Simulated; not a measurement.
**NH3F (doublet): correlated methods under varied settings at distance N1–H4 along a hydrogen transfer = 1.176 Å**

What do other methods and options give for NH3F (doublet) at this geometry, and how long do they take?

Program: an electronic-structure code, Gaussian basis. Level of theory: the settings change from run to run. These are calculated values, not measurements.

11 further runs of the same task are left out: 1 for a known fault of the program, 2 for a mislabelled method, 6 that didn't finish, 2 set aside as unsound or not needed.

## (1) The system

The geometry derives from fragments relaxed apart (PBE0/def2-TZVP) and kept rigid, so it is no stationary point. A hydrogen atom is moved between rigid fragments.

5 atoms, charge 0, spin multiplicity 2.

Atoms are counted from 1 here; the program's logs count them from 0.

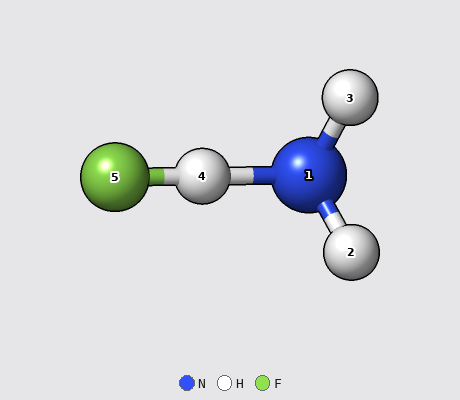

The structure; nitrogen blue, hydrogen white, fluorine green; atoms are numbered from 1 in the order of the file.

## (2) CCSD(T)/cc-pVDZ

in.yaml

```yaml
crystal:
  periodic: [false, false, false]
  atoms:
    - {symbol: N, position_ang: [-1.145764, -0.015822, -0.024626]}
    - {symbol: H, position_ang: [-1.443044, 0.952012, -0.024625]}
    - {symbol: H, position_ang: [-1.443043, -0.418121, 0.855634]}
    - {symbol: H, position_ang: [0.030236, -0.015821, -0.024626]}
    - {symbol: F, position_ang: [0.996236, -0.015821, -0.024626]}
basis:
  gaussian: {orbitals: cc-pVDZ}
magnetization: {spin_polarized: true, initial_magnetization: 1}
hamiltonian: {xc: {name: B3LYP}}
correlation: {method: ccsd_t, electrons: valence}
scf: {lower_state_search: light}
```

The run is started by

```console
> dft run in.yaml --threads 1 --pin off --events-out ev --progress --plain --max-ram 2393MiB
```

What it wrote:

```text
Functional definition: B3LYP
  name "B3LYP"
  cite "Stephens, Devlin, Chabalowski & Frisch, J. Phys. Chem. 98, 11623 (1994) doi:10.1021/j100096a001"
  cite "Becke, Phys. Rev. A 38, 3098 (1988) doi:10.1103/PhysRevA.38.3098"
  cite "Lee, Yang & Parr, Phys. Rev. B 37, 785 (1988) doi:10.1103/PhysRevB.37.785"
  cite "Vosko, Wilk & Nusair, Can. J. Phys. 58, 1200 (1980) doi:10.1139/p80-159"
  parameter a0 = 0.2
  parameter ax = 0.72
  parameter ac = 0.81
  exchange = (1 - a0 - ax)*slater_x + ax*b88_x + a0*exact_x
  correlation = (1 - ac)*vwn_rpa_c + ac*lyp_c
392 factors; integrals over basis functions are off by at most 1.3e-3 eV
mean field evaluation 1: about -4250.1903 eV, gradient 2.9e1 eV
mean field evaluation 2: about -4250.2736 eV, gradient 2.9e1 eV
mean field evaluation 4: about -4253.1324 eV, gradient 2.5e0 eV
mean field evaluation 8: about -4253.1630 eV, gradient 1.7e-1 eV
mean field evaluation 16: about -4253.1643 eV, gradient 8.1e-5 eV
mean field -4253.16429370 eV, -156.3009048950 hartree, gradient 7.7e-6 eV, S^2 0.753661; 0 other end points of the search recorded, 0 dependent functions left out
2 core orbitals not correlated: weight in the atoms' cores, before any rotation towards them, 1.000 or more for the frozen orbitals, at most 0.000 for the correlated occupied ones
reference -4232.22086591 eV, -155.5312481199 hartree; 8, 7 occupied and 33, 34 virtual orbitals, 392 factors
second order -10.21564002 eV of doubles, -0.30735919 eV of singles
cycle   1  -10.48022369 eV  change    3.8e-2 eV  update   6.7e-2
cycle   2  -10.68561671 eV  change   -2.1e-1 eV  update   3.0e-2
cycle   3  -10.76978538 eV  change   -8.4e-2 eV  update   8.5e-3
cycle   4  -10.77429403 eV  change   -4.5e-3 eV  update   4.3e-3
cycle   5  -10.77573264 eV  change   -1.4e-3 eV  update   2.6e-3
cycle   6  -10.77649598 eV  change   -7.6e-4 eV  update   1.5e-3
cycle   7  -10.77705768 eV  change   -5.6e-4 eV  update   9.2e-4
cycle   8  -10.77738991 eV  change   -3.3e-4 eV  update   5.8e-4
cycle   9  -10.77735264 eV  change    3.7e-5 eV  update   3.3e-4
cycle  10  -10.77723497 eV  change    1.2e-4 eV  update   2.1e-4
cycle  11  -10.77741296 eV  change   -1.8e-4 eV  update   1.4e-4
cycle  12  -10.77739521 eV  change    1.8e-5 eV  update   7.9e-5
cycle  13  -10.77740229 eV  change   -7.1e-6 eV  update   2.6e-5
cycle  14  -10.77738611 eV  change    1.6e-5 eV  update   1.0e-5
cycle  15  -10.77738007 eV  change    6.0e-6 eV  update   3.9e-6
perturbative correction -0.19554199 eV, -0.0071860355 hartree
Total energy: -4243.19378797 eV, -155.9344955677 hartree
```

It took 2 s on 1 thread of Arm Neoverse V2, shared host.

From the report: ⟨S²⟩ of the determinant 0.754 (pure doublet: 0.75); correlation -10.9729 eV; T1 0.017; largest double amplitude 0.04. The orbitals are Kohn-Sham ones, so correlation energy and T1 don't compare with those on Hartree-Fock orbitals.

## (3) CASSCF(7,6)/cc-pVDZ

in.yaml, as its differences from that of step 2:

```diff
@@ -10,5 +10,4 @@
   gaussian: {orbitals: cc-pVDZ}
-magnetization: {spin_polarized: true, initial_magnetization: 1}
-hamiltonian: {xc: {name: B3LYP}}
-correlation: {method: ccsd_t, electrons: valence}
-scf: {lower_state_search: light}
+magnetization: {spin_polarized: false, initial_magnetization: 1}
+correlation: {active_space: {window: {electrons: 7, orbitals: 6}, states: [{multiplicity: 2, weights: [1, 1, 1, 1]}], root: 1}}
+output: {forces: true}
```

Same command.

What it wrote:

```text
Functional definition: HF
  name "HF"
  cite "Fock, Z. Phys. 61, 126 (1930) doi:10.1007/BF01340294"
  parent pbe
  exchange = exact_x
  correlation = 0
762 factors; integrals over basis functions are off by at most 2.1e-7 eV
mean field evaluation 1: about -4231.0819 eV, gradient 2.8e1 eV
mean field evaluation 2: about -4231.1107 eV, gradient 2.8e1 eV
mean field evaluation 4: about -4232.5538 eV, gradient 2.8e0 eV
mean field evaluation 8: about -4232.5803 eV, gradient 1.6e-1 eV
mean field evaluation 16: about -4232.5806 eV, gradient 1.1e-6 eV
mean field -4232.58060135 eV, -155.5444681534 hartree, gradient 1.1e-6 eV, S^2 0.750000; 1 other end points of the search recorded, 0 dependent functions left out
reference -4232.58060135 eV, -155.5444681534 hartree; 10, 9 occupied and 33, 34 virtual orbitals, 762 factors
state -4232.71406689 eV, -155.5493729215 hartree
state -4230.70072841 eV, -155.4753840970 hartree
state -4229.02891420 eV, -155.4139460581 hartree
state -4228.63864811 eV, -155.3996040439 hartree
the calculation of the forces begins
Total energy: -4230.70072841 eV, -155.4753840970 hartree
Atom 0 at    -1.145764    -0.015822    -0.024626 Å, force    -5.760183     1.052446     1.638147 eV/Å
Atom 1 at    -1.443044     0.952012    -0.024625 Å, force     0.984942     0.088775    -1.695449 eV/Å
Atom 2 at    -1.443043    -0.418121     0.855634 Å, force     0.984942    -1.578937    -0.624007 eV/Å
Atom 3 at     0.030236    -0.015821    -0.024626 Å, force     0.334336     0.852548     1.327000 eV/Å
Atom 4 at     0.996236    -0.015821    -0.024626 Å, force     3.455963    -0.414831    -0.645692 eV/Å
Dipole moment:    -0.593133     0.170893     0.265998 e Å
```

Wall time 4.6 s (1 thread of Arm Neoverse V2, shared host).

From the report: 300 determinants; active occupations (of the averaged states) 1.75, 1.75, 1.74, 1.73, 0.02, 0.01.

## (4) CCSDT(Q)/STO-3G

in.yaml, as its differences from that of step 3:

```diff
@@ -9,5 +9,6 @@
 basis:
-  gaussian: {orbitals: cc-pVDZ}
+  gaussian: {orbitals: STO-3G}
 magnetization: {spin_polarized: false, initial_magnetization: 1}
-correlation: {active_space: {window: {electrons: 7, orbitals: 6}, states: [{multiplicity: 2, weights: [1, 1, 1, 1]}], root: 1}}
-output: {forces: true}
+hamiltonian: {xc: {name: PBE}}
+correlation: {method: ccsdt_q, electrons: all, diis_vectors: 2}
+accuracy: high
```

Launched as before.

What it wrote:

```text
Functional definition: PBE
  name "PBE"
  cite "Perdew, Burke & Ernzerhof, Phys. Rev. Lett. 77, 3865 (1996) doi:10.1103/PhysRevLett.77.3865"
  parent pbe
  parameter kappa = 0.804
  parameter beta = 0.06672455060314922
  exchange = pbe_x(kappa = kappa, mu = beta*pi^2/3)
  correlation = pbe_c(beta = beta)
203 factors; integrals over basis functions are off by at most 3.5e-8 eV
mean field evaluation 1: about -4186.8125 eV, gradient 1.0e1 eV
mean field evaluation 2: about -4186.7897 eV, gradient 1.0e1 eV
mean field evaluation 4: about -4183.9098 eV, gradient 2.5e1 eV
mean field evaluation 8: about -4187.2780 eV, gradient 9.6e-1 eV
mean field evaluation 16: about -4187.2869 eV, gradient 3.4e-8 eV
mean field evaluation 32: about -4184.3135 eV, gradient 8.3e-1 eV
mean field evaluation 64: about -4187.1082 eV, gradient 5.8e0 eV
mean field evaluation 96: about -4184.3131 eV, gradient 8.3e-1 eV
mean field -4187.28688551 eV, -153.8799547976 hartree, gradient 3.4e-8 eV, S^2 0.750000; 10 other end points of the search recorded, 0 dependent functions left out
mean field evaluation 128: about -4171.4049 eV, gradient 9.1e-1 eV
reference -4172.00914495 eV, -153.3185081877 hartree; 10, 9 occupied and 3, 4 virtual orbitals, 203 factors
second order -2.04155214 eV of doubles, -0.42188969 eV of singles
cycle   1  -2.51722875 eV  change   -6.4e-1 eV  update   6.6e-2
cycle   2  -3.03932491 eV  change   -5.2e-1 eV  update   4.1e-2
cycle   3  -3.16505558 eV  change   -1.3e-1 eV  update   2.7e-2
cycle   4  -3.25369542 eV  change   -8.9e-2 eV  update   2.2e-2
cycle   5  -3.30473041 eV  change   -5.1e-2 eV  update   1.6e-2
cycle   6  -3.32998548 eV  change   -2.5e-2 eV  update   6.9e-3
cycle   7  -3.35419872 eV  change   -2.4e-2 eV  update   3.9e-3
cycle   8  -3.36034419 eV  change   -6.1e-3 eV  update   1.5e-3
cycle   9  -3.36360279 eV  change   -3.3e-3 eV  update   9.3e-4
cycle  10  -3.36588479 eV  change   -2.3e-3 eV  update   5.2e-4
cycle  11  -3.36649212 eV  change   -6.1e-4 eV  update   2.9e-4
cycle  12  -3.36696085 eV  change   -4.7e-4 eV  update   2.0e-4
cycle  13  -3.36720730 eV  change   -2.5e-4 eV  update   1.3e-4
cycle  14  -3.36737236 eV  change   -1.7e-4 eV  update   8.7e-5
cycle  15  -3.36754071 eV  change   -1.7e-4 eV  update   5.7e-5
cycle  16  -3.36762000 eV  change   -7.9e-5 eV  update   3.3e-5
cycle  17  -3.36765382 eV  change   -3.4e-5 eV  update   2.0e-5
cycle  18  -3.36766486 eV  change   -1.1e-5 eV  update   1.1e-5
cycle  19  -3.36766525 eV  change   -3.9e-7 eV  update   6.2e-6
cycle  20  -3.36766331 eV  change    1.9e-6 eV  update   4.0e-6
cycle  21  -3.36766091 eV  change    2.4e-6 eV  update   2.7e-6
cycle  22  -3.36765894 eV  change    2.0e-6 eV  update   2.0e-6
cycle  23  -3.36765698 eV  change    2.0e-6 eV  update   1.6e-6
cycle  24  -3.36765512 eV  change    1.9e-6 eV  update   1.3e-6
cycle  25  -3.36765329 eV  change    1.8e-6 eV  update   1.1e-6
cycle  26  -3.36765080 eV  change    2.5e-6 eV  update   8.7e-7
cycle  27  -3.36764859 eV  change    2.2e-6 eV  update   6.2e-7
cycle  28  -3.36764735 eV  change    1.2e-6 eV  update   3.9e-7
cycle  29  -3.36764662 eV  change    7.3e-7 eV  update   2.6e-7
cycle  30  -3.36764625 eV  change    3.6e-7 eV  update   1.9e-7
cycle  31  -3.36764620 eV  change    5.6e-8 eV  update   1.5e-7
cycle  32  -3.36764605 eV  change    1.5e-7 eV  update   1.2e-7
cycle  33  -3.36764599 eV  change    5.6e-8 eV  update   9.4e-8
cycle  34  -3.36764601 eV  change   -2.3e-8 eV  update   7.7e-8
cycle  35  -3.36764599 eV  change    2.4e-8 eV  update   6.1e-8
cycle  36  -3.36764604 eV  change   -5.2e-8 eV  update   4.6e-8
cycle  37  -3.36764613 eV  change   -8.4e-8 eV  update   3.9e-8
cycle  38  -3.36764600 eV  change    1.2e-7 eV  update   4.7e-8
cycle  39  -3.36764599 eV  change    7.3e-9 eV  update   3.7e-8
cycle  40  -3.36764606 eV  change   -6.4e-8 eV  update   3.0e-8
cycle  41  -3.36764613 eV  change   -7.5e-8 eV  update   2.4e-8
cycle  42  -3.36764620 eV  change   -6.4e-8 eV  update   1.9e-8
cycle  43  -3.36764623 eV  change   -3.5e-8 eV  update   1.4e-8
cycle  44  -3.36764624 eV  change   -9.2e-9 eV  update   7.6e-9
cycle  45  -3.36764625 eV  change   -3.2e-9 eV  update   4.3e-9
cycle  46  -3.36764625 eV  change   -1.9e-9 eV  update   2.5e-9
cycle  47  -3.36764625 eV  change  -5.6e-10 eV  update   1.5e-9
cycle  48  -3.36764625 eV  change  -2.3e-10 eV  update   1.0e-9
cycle  49  -3.36764625 eV  change  -2.7e-10 eV  update  7.6e-10
perturbative correction -0.00205536 eV, -0.0000755331 hartree
WARN: these amplitudes may be one of several solutions (largest doubles amplitude 0.09, level shift 9.70 eV)
Total energy: -4175.37884656 eV, -153.4423424378 hartree
```

Run time: 7.5 s. Hardware: 1 thread of Arm Neoverse V2, shared host.

From the report: correlation -3.3697 eV; T1 0.087; largest double amplitude 0.09. The orbitals are Kohn-Sham ones, so correlation energy and T1 don't compare with those on Hartree-Fock orbitals. The report flags that the cluster equations may have other roots.

## (5) CCSD(T) on ROHF/cc-pVDZ

in.yaml, as its differences from that of step 4:

```diff
@@ -9,6 +9,5 @@
 basis:
-  gaussian: {orbitals: STO-3G}
+  gaussian: {orbitals: cc-pVDZ}
 magnetization: {spin_polarized: false, initial_magnetization: 1}
-hamiltonian: {xc: {name: PBE}}
-correlation: {method: ccsdt_q, electrons: all, diis_vectors: 2}
+correlation: {method: ccsd_t, electrons: outside_noble_gas}
 accuracy: high
```

Same command.

What it wrote:

```text
Functional definition: HF
  name "HF"
  cite "Fock, Z. Phys. 61, 126 (1930) doi:10.1007/BF01340294"
  parent pbe
  exchange = exact_x
  correlation = 0
882 factors; integrals over basis functions are off by at most 3.5e-9 eV
mean field evaluation 1: about -4231.0819 eV, gradient 2.8e1 eV
mean field evaluation 2: about -4231.1107 eV, gradient 2.8e1 eV
mean field evaluation 4: about -4232.5538 eV, gradient 2.8e0 eV
mean field evaluation 8: about -4232.5803 eV, gradient 1.6e-1 eV
mean field evaluation 16: about -4232.5806 eV, gradient 1.8e-7 eV
mean field evaluation 32: about -4232.5806 eV, gradient 6.8e-5 eV
mean field evaluation 64: about -4227.5896 eV, gradient 2.1e1 eV
mean field -4232.58060141 eV, -155.5444681556 hartree, gradient 1.3e-8 eV, S^2 0.750000; 2 other end points of the search recorded, 0 dependent functions left out
mean field evaluation 96: about -4232.7183 eV, gradient 2.5e-4 eV
determinant -4232.58060141 eV, -155.5444681556 hartree, with singles and doubles -4243.03708980 eV, -155.9287370164 hartree
determinant -4230.50828785 eV, -155.4683120371 hartree, with singles and doubles -4241.11285715 eV, -155.8580227707 hartree
2 core orbitals not correlated: weight in the atoms' cores, before any rotation towards them, 1.000 or more for the frozen orbitals, at most 0.000 for the correlated occupied ones
reference -4232.58060141 eV, -155.5444681556 hartree; 8, 7 occupied and 33, 34 virtual orbitals, 882 factors
second order -9.75177863 eV of doubles, -0.08410967 eV of singles
cycle   1  -10.45837966 eV  change   -1.9e-3 eV  update   5.4e-3
cycle   2  -10.46366234 eV  change   -5.3e-3 eV  update   4.6e-3
cycle   3  -10.46432579 eV  change   -6.6e-4 eV  update   3.2e-3
cycle   4  -10.46468753 eV  change   -3.6e-4 eV  update   1.7e-3
cycle   5  -10.46719612 eV  change   -2.5e-3 eV  update   8.3e-4
cycle   6  -10.46854011 eV  change   -1.3e-3 eV  update   3.5e-4
cycle   7  -10.46836920 eV  change    1.7e-4 eV  update   1.3e-4
cycle   8  -10.46825083 eV  change    1.2e-4 eV  update   8.4e-5
cycle   9  -10.46826191 eV  change   -1.1e-5 eV  update   3.7e-5
cycle  10  -10.46824195 eV  change    2.0e-5 eV  update   2.2e-5
cycle  11  -10.46826548 eV  change   -2.4e-5 eV  update   1.0e-5
cycle  12  -10.46826057 eV  change    4.9e-6 eV  update   4.3e-6
cycle  13  -10.46825558 eV  change    5.0e-6 eV  update   1.8e-6
cycle  14  -10.46825555 eV  change    2.5e-8 eV  update   7.1e-7
cycle  15  -10.46825592 eV  change   -3.7e-7 eV  update   2.5e-7
cycle  16  -10.46825639 eV  change   -4.7e-7 eV  update   1.1e-7
cycle  17  -10.46825649 eV  change   -1.0e-7 eV  update   3.3e-8
cycle  18  -10.46825585 eV  change    6.4e-7 eV  update   6.4e-8
cycle  19  -10.46825581 eV  change    4.5e-8 eV  update   1.8e-8
cycle  20  -10.46825580 eV  change    1.4e-8 eV  update   5.1e-9
cycle  21  -10.46825579 eV  change    2.0e-9 eV  update   1.9e-9
cycle  22  -10.46825579 eV  change   1.1e-10 eV  update  7.3e-10
perturbative correction -0.16621401 eV, -0.0061082521 hartree
Total energy: -4243.21507121 eV, -155.9352777125 hartree
```

Run time: 3.7 s. Hardware: 1 thread of Arm Neoverse V2, shared host.

From the report: correlation -10.6345 eV; T1 0.032; largest double amplitude 0.04.

## (6) All runs side by side

Where basis and cores are those of an earlier UCCSDT(Q)/cc-pVDZ run (-4243.2499 eV), and the state is the same kind, the miss against it is given. † marks a result that the program doubts.

```tsv
level	correlated	functions	energy (eV)	from UCCSDT(Q) (meV)	time
CCSD(T)/cc-pVDZ (on B3LYP orbitals)	valence	43	-4243.1938	56.1	2 s
CASSCF(7,6)/cc-pVDZ (excited root 1 of an average)		43	-4230.7007		4.6 s
CCSDT(Q)/STO-3G (on PBE orbitals) †	all	13	-4175.3788		7.5 s
CCSD(T) on ROHF/cc-pVDZ	outside noble gas	43	-4243.2151	34.8	3.7 s
```

## (7) Results

```
quantity                                       value
    runs                                           4
quickest    CCSD(T)/cc-pVDZ (on B3LYP orbitals), 2 s
 slowest  CCSDT(Q)/STO-3G (on PBE orbitals) †, 7.5 s
```

What this shows: Total energies in different bases, with other cores or another treatment of relativity can't be set against each other. CCSDT(Q)/STO-3G (on PBE orbitals) † took 4 times as long as CCSD(T)/cc-pVDZ (on B3LYP orbitals); the jobs differ in more than the method. Among the correlated runs with a miss given, it spans +35 to +56 meV. Cores frozen from Kohn-Sham orbitals shift the total energy.
